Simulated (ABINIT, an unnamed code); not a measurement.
# A GW chain in ABINIT: Mg2Ge (Fm-3m), part 2 of 3

How does a plane-wave GW calculation on Mg2Ge (Fm-3m) run from the first input to the gap?

ABINIT 10.8.3; PBE and many-body steps on it, plane waves. Known limits of the many-body steps: not at the basis limit; mesh may overstate the screening; no spin-orbit coupling; coarse k mesh.

So far. Step 2 (Ground state): The gap is indirect, with the least direct gap 0.91 eV higher.

The database entry behind the starting cell differs from later determinations by our own check (0.1 to 0.3 % short, probably kX units), so it need not match the best structure at ambient conditions.

## 3. Bands along the symmetry lines

Level of this step: DFT, PBE, plane waves, norm-conserving pseudopotentials (ABINIT).

Levels along a band path, at the cheap level, show where the edges lie and whether the meshes to come will hold them.

run.abi reads:

```
acell 3*1.0 Angstrom
rprim 
  0.000000000000 3.189000000000 3.189000000000
  3.189000000000 0.000000000000 3.189000000000
  3.189000000000 3.189000000000 -0.000000000000
ntypat 2
znucl 12 32
natom 3
typat 1 1 2
xred 
  0.250000000000 0.250000000000 0.250000000000
  0.750000000000 0.750000000000 0.750000000000
  0.000000000000 0.000000000000 0.000000000000
pp_dirpath "pseudos"
pseudos "Mg.upf, Ge.upf"
ecut 56
iscf -2
irdden 1
kptopt 0
nkpt 50
kpt 
  0.00000000 0.00000000 0.00000000
  0.06250000 0.00000000 0.06250000
  0.12500000 0.00000000 0.12500000
  0.18750000 0.00000000 0.18750000
  0.25000000 0.00000000 0.25000000
  0.31250000 0.00000000 0.31250000
  0.37500000 0.00000000 0.37500000
  0.43750000 0.00000000 0.43750000
  0.50000000 0.00000000 0.50000000
  0.51562500 0.03125000 0.51562500
  0.53125000 0.06250000 0.53125000
  0.54687500 0.09375000 0.54687500
  0.56250000 0.12500000 0.56250000
  0.57812500 0.15625000 0.57812500
  0.59375000 0.18750000 0.59375000
  0.60937500 0.21875000 0.60937500
  0.62500000 0.25000000 0.62500000
  0.37500000 0.37500000 0.75000000
  0.32812500 0.32812500 0.65625000
  0.28125000 0.28125000 0.56250000
  0.23437500 0.23437500 0.46875000
  0.18750000 0.18750000 0.37500000
  0.14062500 0.14062500 0.28125000
  0.09375000 0.09375000 0.18750000
  0.04687500 0.04687500 0.09375000
  0.00000000 0.00000000 0.00000000
  0.06250000 0.06250000 0.06250000
  0.12500000 0.12500000 0.12500000
  0.18750000 0.18750000 0.18750000
  0.25000000 0.25000000 0.25000000
  0.31250000 0.31250000 0.31250000
  0.37500000 0.37500000 0.37500000
  0.43750000 0.43750000 0.43750000
  0.50000000 0.50000000 0.50000000
  0.50000000 0.46875000 0.53125000
  0.50000000 0.43750000 0.56250000
  0.50000000 0.40625000 0.59375000
  0.50000000 0.37500000 0.62500000
  0.50000000 0.34375000 0.65625000
  0.50000000 0.31250000 0.68750000
  0.50000000 0.28125000 0.71875000
  0.50000000 0.25000000 0.75000000
  0.50000000 0.21875000 0.71875000
  0.50000000 0.18750000 0.68750000
  0.50000000 0.15625000 0.65625000
  0.50000000 0.12500000 0.62500000
  0.50000000 0.09375000 0.59375000
  0.50000000 0.06250000 0.56250000
  0.50000000 0.03125000 0.53125000
  0.50000000 0.00000000 0.50000000
istwfk *1
nband 28
nbdbuf 2
tolwfr 1e-08
nstep 40
prtwf 0
prtvol 0
indata_prefix "in"
outdata_prefix "out"
tmpdata_prefix "tmp"
```

Command:

```bash
OMP_NUM_THREADS=1 mpirun -n 8 abinit run.abi > log
```

Numbers of over 12 decimals in the logs are rounded to 6 here.

The program printed:

```text
.Version 10.8.3 of ABINIT. v10.8.2 released Aug 2026.

 Symmetries : space group Fm -3 m (#225); Bravais cF (face-center cubic)
[... echo of the input left out ...]
== DATASET  1 ==================================================================
-   mpi_nproc: 8, omp_nthreads: 1 (-1 if OMP is not activated)

--- !DatasetInfo
iteration_state: {dtset: 1, }
dimensions: {natom: 3, nkpt: 50, mband: 28, nsppol: 1, nspinor: 1, nspden: 1, mpw: 8801, }
cutoff_energies: {ecut:  56.0, pawecutdg:  -1.0, }
electrons: {nelect:   4.20000000E+01, charge:   0.00000000E+00, occopt:   1.00000000E+00, tsmear:   1.00000000E-02, }

 Real(R)+Recip(G) space primitive vectors, cartesian coordinates (Bohr,Bohr^-1):
 R(1)=  0.0000000  6.0263366  6.0263366  G(1)= -0.0829691  0.0829691  0.0829691
 R(2)=  6.0263366  0.0000000  6.0263366  G(2)=  0.0829691 -0.0829691  0.0829691
 R(3)=  6.0263366  6.0263366  0.0000000  G(3)=  0.0829691  0.0829691 -0.0829691
 Unit cell volume ucvol=  4.3771372E+02 bohr^3
 Angles (23,13,12)=  6.00000000E+01  6.00000000E+01  6.00000000E+01 degrees

 getcut: wavevector=  0.0000  0.0000  0.0000  ngfft=  60  60  60
         ecut(hartree)=     56.000   => boxcut(ratio)=   2.08989

--- Pseudopotential description ------------------------------------------------
- Mg Generated using ONCVPSP code by D. R. Hamann
- 12.00000  10.00000  171031                  znucl, zion, pspdat
12 -101130 1 -1 1510                          pspcod,pspxc,lmax,lloc,mmax
     nproj     2     2     0
  pspatm : epsatm=    9.22893308
         --- l  ekb(1:nproj) -->
             0    2.250005   -0.808630
             1   -6.469357   -2.503313
 pspatm: atomic psp has been read  and splines computed

- Ge Generated using ONCVPSP code by D. R. Hamann
- 32.00000  22.00000  171031                  znucl, zion, pspdat
12 -101130 2 -1 1560                          pspcod,pspxc,lmax,lloc,mmax
     nproj     2     2     2
  pspatm : epsatm=   22.66992952
         --- l  ekb(1:nproj) -->
             0    4.432229   -1.788817
[...]
pspatm: atomic psp has been read  and splines computed

--------------------------------------------------------------------------------

================================================================================
 prteigrs : about to open file out_EIG
 Non-SCF case, kpt    1 (  0.00000  0.00000  0.00000), residuals and eigenvalues=
  2.35E-09  4.38E-09  7.36E-09  5.46E-09  3.53E-09  2.22E-09  1.02E-09  3.43E-09
  4.06E-09  1.01E-09  1.17E-09  2.77E-09  4.21E-09  7.10E-09  6.06E-09  4.20E-09
  9.28E-09  6.59E-09  3.33E-09  4.63E-09  4.20E-09  4.90E-09  5.13E-09  2.75E-09
  6.72E-09  4.66E-09  7.78E-09  2.30E-08
 -5.8005E+00 -3.8574E+00 -3.8574E+00 -3.8574E+00 -2.6161E+00 -2.6160E+00
 -1.3952E+00 -1.3952E+00 -1.3952E+00 -1.3947E+00 -1.3947E+00 -1.3947E+00
 -6.8688E-01 -6.8688E-01 -6.8688E-01 -6.8622E-01 -6.8622E-01 -1.7647E-01
[...]
3.31E-09  9.70E-09  3.28E-06  3.31E-05
[...]
Non-SCF case, kpt    3 (  0.12500  0.00000  0.12500), residuals and eigenvalues=
[...]
Non-SCF case, kpt   49 (  0.50000  0.03125  0.53125), residuals and eigenvalues=
[...]
Non-SCF case, kpt   50 (  0.50000  0.00000  0.50000), residuals and eigenvalues=
[...]
-6.8694E-01 -6.8680E-01 -6.8680E-01 -6.8624E-01 -6.8617E-01 -1.1373E-01
  1.5313E-02  1.0813E-01  1.0813E-01  1.8738E-01  2.0239E-01  4.7361E-01
[...]
--- !ResultsGS
iteration_state: {dtset: 1, }
comment   : Summary of ground state results
lattice_vectors:
- [  0.0000000,   6.0263366,   6.0263366, ]
- [  6.0263366,   0.0000000,   6.0263366, ]
- [  6.0263366,   6.0263366,  -0.0000000, ]
lattice_lengths: [   8.52253,    8.52253,    8.52253, ]
lattice_angles: [ 60.000,  60.000,  60.000, ] # degrees, (23, 13, 12)
lattice_volume:   4.3771372E+02
convergence: {deltae:  0.000E+00, res2:  0.000E+00, residm:  9.992E-09, diffor:  0.000E+00, }
etotal    :  -3.98466811E+02
entropy   :   0.00000000E+00
fermie    :   1.82424901E-01
cartesian_stress_tensor: null
pressure_GPa: null
xred      :
- [  2.5000E-01,   2.5000E-01,   2.5000E-01, Mg]
- [  7.5000E-01,   7.5000E-01,   7.5000E-01, Mg]
- [  0.0000E+00,   0.0000E+00,   0.0000E+00, Ge]
cartesian_forces: null
force_length_stats: {min: null, max: null, mean: null, }

 Integrated electronic density in atomic spheres:
 ------------------------------------------------
 Atom  Sphere_radius  Integrated_density
[...]
================================================================================

 ----iterations are completed or convergence reached----

 Mean square residual over all n,k,spin=   45.605E-10; max=  99.918E-10
 reduced coordinates (array xred) for    3 atoms
[...]
0.750000000000      0.750000000000      0.750000000000
       0.000000000000      0.000000000000      0.000000000000

 cartesian coordinates (angstrom) at end:
[...]
length scales=  1.889726125908  1.889726125908  1.889726125908 bohr
              =  1.000000000000  1.000000000000  1.000000000000 angstroms
 prteigrs : about to open file out_EIG
 Eigenvalues (hartree) for nkpt=  50  k points:
 kpt#   1, nband= 28, wtk=  1.00000, kpt=  0.0000  0.0000  0.0000 (reduced coord)
[...]
kpt#   2, nband= 28, wtk=  1.00000, kpt=  0.0625  0.0000  0.0625 (reduced coord)
[...]
kpt#   3, nband= 28, wtk=  1.00000, kpt=  0.1250  0.0000  0.1250 (reduced coord)
[...]
kpt#  49, nband= 28, wtk=  1.00000, kpt=  0.5000  0.0313  0.5313 (reduced coord)
[...]
0.47397    0.49193    0.51232    0.52725
 kpt#  50, nband= 28, wtk=  1.00000, kpt=  0.5000  0.0000  0.5000 (reduced coord)
[...]
-1.39524   -1.39462   -1.39462   -1.39457   -0.68694   -0.68680   -0.68680   -0.68624
  -0.68617   -0.11373    0.01531    0.10813    0.10813    0.18738    0.20239    0.47361
   0.47361    0.51031    0.51442    0.52701

== END DATASET(S) ==============================================================
================================================================================

 -outvars: echo values of variables after computation  --------
            nband          28
             nkpt          50
          spgroup         225
 [... the other variables as echoed above ...]

 Calculation completed.
```

Hardware: 8 MPI ranks of Arm Neoverse V1, shared host.

This step gave:

```
gap                        : 0.1350 eV
k of the valence top       : 0, 0, 0
k of the conduction bottom : 0.5, 0, 0.5
least direct gap           : 1.045 eV
```

The gap is 0.135 eV, as in the run before at this level.

Electronic bands along the path, in eV, zero at the top of the highest filled band:

```
    point  band 18  band 19  band 20  band 21  band 22  band 23  band 24  band 25
        Γ    -9.77     0.00     0.00     0.00     1.05     2.81     2.81     2.81
        X    -8.06    -4.55    -2.02    -2.02     0.14     0.54     7.92     7.92
        U    -8.08    -4.11    -3.52    -1.69     0.70     3.13     6.06     6.10
jump to K    -8.08    -4.11    -3.52    -1.69     0.70     3.13     6.06     6.10
        Γ    -9.77     0.00     0.00     0.00     1.05     2.81     2.81     2.81
        L    -8.52    -4.87    -0.74    -0.74     1.01     2.75     2.75     4.84
        W    -8.03    -3.69    -3.69    -2.72     2.78     3.73     3.78     3.78
        X    -8.06    -4.55    -2.02    -2.02     0.14     0.54     7.92     7.92
```

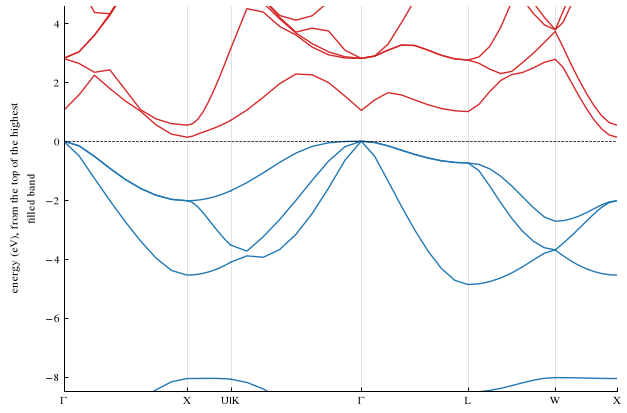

Electronic bands along the path; lines of filled and empty bands in two colours.

## 4. Empty states on the mesh, 4×4×4 mesh, 479 bands

The sums over transitions need many empty states on a uniform mesh; this step solves for them.

run.abi reads:

```
acell 3*1.0 Angstrom
rprim 
  0.000000000000 3.189000000000 3.189000000000
  3.189000000000 0.000000000000 3.189000000000
  3.189000000000 3.189000000000 -0.000000000000
ntypat 2
znucl 12 32
natom 3
typat 1 1 2
xred 
  0.250000000000 0.250000000000 0.250000000000
  0.750000000000 0.750000000000 0.750000000000
  0.000000000000 0.000000000000 0.000000000000
pp_dirpath "pseudos"
pseudos "Mg.upf, Ge.upf"
ecut 56
ngkpt 4 4 4
nshiftk 1
shiftk 0 0 0
kptopt 1
chksymbreak 0
iscf -2
irdden 1
istwfk *1
nband 479
nbdbuf 42
tolwfr 1e-09
nstep 60
prtvol 0
indata_prefix "in"
outdata_prefix "out"
tmpdata_prefix "tmp"
```

The program printed:

```text
.Version 10.8.3 of ABINIT. v10.8.2 released Aug 2026.

 Symmetries : space group Fm -3 m (#225); Bravais cF (face-center cubic)
[... echo of the input left out ...]
== DATASET  1 ==================================================================
-   mpi_nproc: 8, omp_nthreads: 1 (-1 if OMP is not activated)

--- !DatasetInfo
iteration_state: {dtset: 1, }
dimensions: {natom: 3, nkpt: 8, mband: 479, nsppol: 1, nspinor: 1, nspden: 1, mpw: 8801, }
cutoff_energies: {ecut:  56.0, pawecutdg:  -1.0, }
electrons: {nelect:   4.20000000E+01, charge:   0.00000000E+00, occopt:   1.00000000E+00, tsmear:   1.00000000E-02, }

 Real(R)+Recip(G) space primitive vectors, cartesian coordinates (Bohr,Bohr^-1):
 R(1)=  0.0000000  6.0263366  6.0263366  G(1)= -0.0829691  0.0829691  0.0829691
 R(2)=  6.0263366  0.0000000  6.0263366  G(2)=  0.0829691 -0.0829691  0.0829691
 R(3)=  6.0263366  6.0263366  0.0000000  G(3)=  0.0829691  0.0829691 -0.0829691
 Unit cell volume ucvol=  4.3771372E+02 bohr^3
 Angles (23,13,12)=  6.00000000E+01  6.00000000E+01  6.00000000E+01 degrees

 getcut: wavevector=  0.0000  0.0000  0.0000  ngfft=  60  60  60
         ecut(hartree)=     56.000   => boxcut(ratio)=   2.08989

--- Pseudopotential description ------------------------------------------------
- Mg Generated using ONCVPSP code by D. R. Hamann
- 12.00000  10.00000  171031                  znucl, zion, pspdat
12 -101130 1 -1 1510                          pspcod,pspxc,lmax,lloc,mmax
     nproj     2     2     0
  pspatm : epsatm=    9.22893308
         --- l  ekb(1:nproj) -->
             0    2.250005   -0.808630
             1   -6.469357   -2.503313
 pspatm: atomic psp has been read  and splines computed

- Ge Generated using ONCVPSP code by D. R. Hamann
- 32.00000  22.00000  171031                  znucl, zion, pspdat
12 -101130 2 -1 1560                          pspcod,pspxc,lmax,lloc,mmax
     nproj     2     2     2
  pspatm : epsatm=   22.66992952
         --- l  ekb(1:nproj) -->
             0    4.432229   -1.788817
[...]
pspatm: atomic psp has been read  and splines computed

--------------------------------------------------------------------------------

================================================================================
 prteigrs : about to open file out_EIG
 Non-SCF case, kpt    1 (  0.00000  0.00000  0.00000), residuals and eigenvalues=
  9.28E-10  1.45E-10  2.03E-10  2.10E-10  6.05E-10  9.83E-10  6.81E-11  8.45E-11
  8.74E-11  7.54E-11  6.11E-11  5.16E-11  5.41E-10  7.84E-10  3.29E-10  6.36E-10
  1.15E-10  1.92E-10  1.46E-10  1.66E-10  2.33E-10  2.99E-10  2.16E-10  1.60E-10
[...]
7.75E-06  1.67E-04  2.08E-04  1.00E-04  8.65E-04  3.29E-04  9.43E-04
 -5.8005E+00 -3.8574E+00 -3.8574E+00 -3.8574E+00 -2.6161E+00 -2.6160E+00
 -1.3952E+00 -1.3952E+00 -1.3952E+00 -1.3947E+00 -1.3947E+00 -1.3947E+00
 -6.8688E-01 -6.8688E-01 -6.8688E-01 -6.8622E-01 -6.8622E-01 -1.7647E-01
[...]
7.4371E+00  7.4371E+00  7.4429E+00  7.4429E+00  7.4430E+00  7.4641E+00
  7.4822E+00  7.4822E+00  7.4823E+00  7.4926E+00  7.4927E+00  7.4929E+00
  7.5005E+00  7.5304E+00  7.5315E+00  7.5668E+00  7.5685E+00
 prteigrs : prtvol=0 or 1, do not print more k-points.

--- !ResultsGS
iteration_state: {dtset: 1, }
comment   : Summary of ground state results
lattice_vectors:
- [  0.0000000,   6.0263366,   6.0263366, ]
- [  6.0263366,   0.0000000,   6.0263366, ]
- [  6.0263366,   6.0263366,  -0.0000000, ]
lattice_lengths: [   8.52253,    8.52253,    8.52253, ]
lattice_angles: [ 60.000,  60.000,  60.000, ] # degrees, (23, 13, 12)
lattice_volume:   4.3771372E+02
convergence: {deltae:  0.000E+00, res2:  0.000E+00, residm:  9.962E-10, diffor:  0.000E+00, }
etotal    :  -3.98466811E+02
entropy   :   0.00000000E+00
fermie    :   1.82424901E-01
cartesian_stress_tensor: null
pressure_GPa: null
xred      :
- [  2.5000E-01,   2.5000E-01,   2.5000E-01, Mg]
- [  7.5000E-01,   7.5000E-01,   7.5000E-01, Mg]
- [  0.0000E+00,   0.0000E+00,   0.0000E+00, Ge]
cartesian_forces: null
force_length_stats: {min: null, max: null, mean: null, }

 Integrated electronic density in atomic spheres:
 ------------------------------------------------
 Atom  Sphere_radius  Integrated_density
[...]
================================================================================

 ----iterations are completed or convergence reached----

 Mean square residual over all n,k,spin=   38.308E-11; max=  99.624E-11
 reduced coordinates (array xred) for    3 atoms
[...]
0.750000000000      0.750000000000      0.750000000000
       0.000000000000      0.000000000000      0.000000000000

 cartesian coordinates (angstrom) at end:
    1      1.594500     1.594500     1.594500
    2      4.783500     4.783500     4.783500
    3      0.000000     0.000000     0.000000
 length scales=  1.889726125908  1.889726125908  1.889726125908 bohr
              =  1.000000000000  1.000000000000  1.000000000000 angstroms
 prteigrs : about to open file out_EIG
 Eigenvalues (hartree) for nkpt=   8  k points:
 kpt#   1, nband=479, wtk=  0.01563, kpt=  0.0000  0.0000  0.0000 (reduced coord)
[...]
7.41235    7.41236    7.43223    7.43578    7.43578    7.43580    7.43710    7.43710
   7.44293    7.44293    7.44296    7.46412    7.48222    7.48223    7.48233    7.49265
   7.49265    7.49289    7.50052    7.53040    7.53152    7.56676    7.56848
 prteigrs : prtvol=0 or 1, do not print more k-points.

== END DATASET(S) ==============================================================
================================================================================

 -outvars: echo values of variables after computation  --------
            nband         479
             nkpt           8
          spgroup         225
 [... the other variables as echoed above ...]

 Calculation completed.
```

Hardware: 8 MPI ranks.

Numbers from this step:

```
gap                                                           : 0.1350 eV
k of the valence top                                          : 0, 0, 0
k of the conduction bottom                                    : 0.5, 0.5, 0
least direct gap                                              : 1.045 eV
k points computed                                             : 8
lowest point of the top converged band, above the valence top : 187.3607 eV
```

On this mesh the gap is 0.135 eV.

## 5. Screening, 4×4×4 mesh, 437 bands, screening to 272.1 eV

The RPA dielectric matrix is built and inverted for each q.

This step: RPA screening on PBE, plane waves, norm-conserving pseudopotentials.

run.abi: that of step 4 with these lines changed.

```diff
@@ -21,10 +21,11 @@
 chksymbreak 0
-iscf -2
-irdden 1
 istwfk *1
-nband 479
-nbdbuf 42
-tolwfr 1e-09
-nstep 60
-prtvol 0
+occopt 1
+irdwfk 1
+optdriver 3
+nband 437
+ecuteps 10
+inclvkb 2
+awtr 1
+symchi 1
 indata_prefix "in"
```

The program printed:

```text
.Version 10.8.3 of ABINIT. v10.8.2 released Aug 2026.

 Symmetries : space group Fm -3 m (#225); Bravais cF (face-center cubic)
[... echo of the input left out ...]
== DATASET  1 ==================================================================
-   mpi_nproc: 8, omp_nthreads: 1 (-1 if OMP is not activated)

--- !DatasetInfo
iteration_state: {dtset: 1, }
dimensions: {natom: 3, nkpt: 8, mband: 437, nsppol: 1, nspinor: 1, nspden: 1, mpw: 8801, }
cutoff_energies: {ecut:  56.0, pawecutdg:  -1.0, }
electrons: {nelect:   4.20000000E+01, charge:   0.00000000E+00, occopt:   1.00000000E+00, tsmear:   1.00000000E-02, }

 SCREENING: Calculation of the susceptibility and dielectric matrices

 Based on a program developped by R.W. Godby, V. Olevano, G. Onida, and L. Reining.
 Incorporated in ABINIT by V. Olevano, G.-M. Rignanese, and M. Torrent.
.Using double precision arithmetic ; gwpc =  8

[... cell and pseudopotentials left out ...]
--------------------------------------------------------------------------------

 ==== K-mesh for the wavefunctions ====
 Number of points in the irreducible wedge :     8
[... list of points left out ...]
 Together with 48 symmetry operations and time-reversal symmetry
 yields    64 points in the full Brillouin Zone.

 ==== Q-mesh for the screening function ====
 Number of points in the irreducible wedge :     8
[... list of points left out ...]
 Together with 48 symmetry operations and time-reversal symmetry
 yields    64 points in the full Brillouin Zone.

 setmesh: FFT mesh size selected  =    45x   45x   45
          total number of points  =        91125

 vcoul_init : cutoff-mode = AUXILIARY_FUNCTION
 q-points for optical limit:   1
     1)      0.000010    0.000020    0.000030

- screening: taking advantage of time-reversal symmetry
- Maximum band index for partially occupied states nbvw = 21
- Remaining bands to be divided among processors   nbcw = 416
- Number of bands treated by each node ~52

 Number of electrons calculated from density =   42.0000; Expected =   42.0000
 average of density, n =  0.095953
 r_s =    1.3550
 omega_plasma =   29.8803 [eV]

 calculating chi0 at frequencies [eV] :
  1    0.000000E+00    0.000000E+00
  2    0.000000E+00    2.988031E+01

--------------------------------------------------------------------------------
  q-point number  1        q = ( 0.000000, 0.000000, 0.000000) [r.l.u.]
--------------------------------------------------------------------------------
[... chi0 elements left out ...]
 For q-point:  0.000010 0.000020 0.000030
  dielectric constant =  37.4321
  dielectric constant without local fields =  41.9769

  Average fulfillment of the sum rule on Im[epsilon] for q-point    1 :     73.92  [%]
[... wings left out ...]
  q-point number  2        q = ( 0.250000, 0.000000, 0.000000) [r.l.u.]
--------------------------------------------------------------------------------
[... chi0 elements left out ...]
  Average fulfillment of the sum rule on Im[epsilon] for q-point    2 :     79.51  [%]

 [... 6 further q-points ...]
```

This step gave:

```
ε∞ with local fields, on this mesh, along the program's q direction : 37.43
the same without local fields                                       : 41.98
plasma frequency                                                    : 29.88 eV
plane waves in the screening matrix                                 : 645
```

Local fields lower ε∞ by 11 %.

(Continued in part 3 of 3.)

[Paths, hosts, dates, memory and timing lines, banners, echoed tables and standing remarks are left out of the program output.]

[Logs are printed without paths, hosts, clocks, repeated set-up lines and the standing remarks that a program may print on its own settings, such as how far it seeks lower states.]

[Runs of the session that timed out or met a known fault of the program may be left out.]

[Hosts, paths, dates, database ids (printed as entryN), source tags and the programs' standing remarks are cut or masked in the printed files.]

[G0W0 gaps are taken among the corrected bands and points alone; a level outside them can change the order at an edge.]

[Where the unnamed code stands beside ABINIT at settings called matched, ABINIT's density can come from a denser mesh and the files from another edition; pairs whose starting gaps differed by over 0.03 eV were left out, so agreement reads better than it is.]
